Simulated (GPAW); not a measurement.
Two runs on Ca3BiN (Pm-3m).

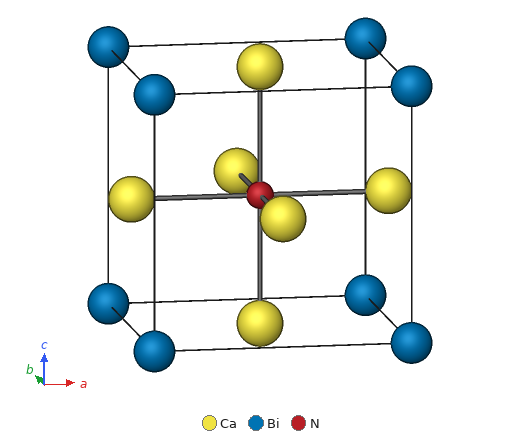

The structure (calcium yellow, bismuth blue, nitrogen red). Some periodic images of atoms are drawn too.

The structure is cubic, space group Pm-3m (No. 221). Conventional cell: a = 4.888 Å, b = 4.888 Å, c = 4.888 Å, α = 90.00°, β = 90.00°, γ = 90.00°. Nearest to Ca lie 2 N at 2.44 Å. Bi has 12 Ca at 3.46 Å nearest. Nearest to N lie 6 Ca at 2.44 Å. Farther neighbours and most contacts between anions are not listed.

```xyz
5
Lattice="4.8884 0.0000 0.0000 0.0000 4.8884 0.0000 0.0000 0.0000 4.8884" Properties=species:S:1:pos:R:3 pbc="T T T"
Ca    0.0000    2.4442    2.4442
Ca    2.4442    0.0000    2.4442
Ca    2.4442    2.4442    0.0000
Bi    0.0000    0.0000    0.0000
N     2.4442    2.4442    2.4442
```

The cell and positions come from the Crystallography Open Database and are kept as given unless a step says otherwise. Spin-orbit coupling is left out unless a run names it.

The first (GPAW, G0W0 on LDA, PAW, 2×2×2 mesh, 182 bands, screening to 78 eV, Godby-Needs plasmon pole) moved the gap on the mesh from 0.37 eV to 1.07 eV.

Q: What gap does the second give (GPAW, one-shot HSE06 on LDA, PAW, 2×2×2 mesh, static)?

1.55 eV, that is +0.48 eV from the first. A hybrid holds a fixed share of exchange, and no screening is computed.

The 2×2×2 mesh is coarse for this cell, which bears on the long-range parts of exchange and screening.

Measured cost of this study's runs, whether or not they are used above (GPAW, Ca3BiN, 5 atoms, cutoff 600 eV), all on 4 MPI ranks of Intel Xeon Platinum 8175M at 2.50GHz (Skylake/Cascade Lake), shared host:

| run | level | k-mesh | bands | screening cutoff | frequencies | wall time |
| --- | --- | --- | --- | --- | --- | --- |
| SCF | LDA | 6×6×6 | – | – | – | 33 s |
| states at fixed density | LDA | 2×2×2 | 403 | – | – | 56 s |
| G0W0 | LDA | 2×2×2 | 182 | 78 eV | plasmon pole | 23 s |
| hybrid levels | HSE06 on LDA | 2×2×2 | – | – | – | 5.1 s |

Each time is that of one step. Some steps read the files of earlier runs, which need not all be listed here.

[Paths, hosts, dates, memory and timing lines, banners, echoed tables and standing remarks are left out of the program output.]

[Logs are printed without paths, hosts, clocks, repeated set-up lines and the standing remarks that a program may print on its own settings, such as how far it seeks lower states.]

[Runs of the session that timed out or met a known fault of the program may be left out.]

[Hosts, paths, dates, database ids (printed as entryN), source tags and the programs' standing remarks are cut or masked in the printed files.]
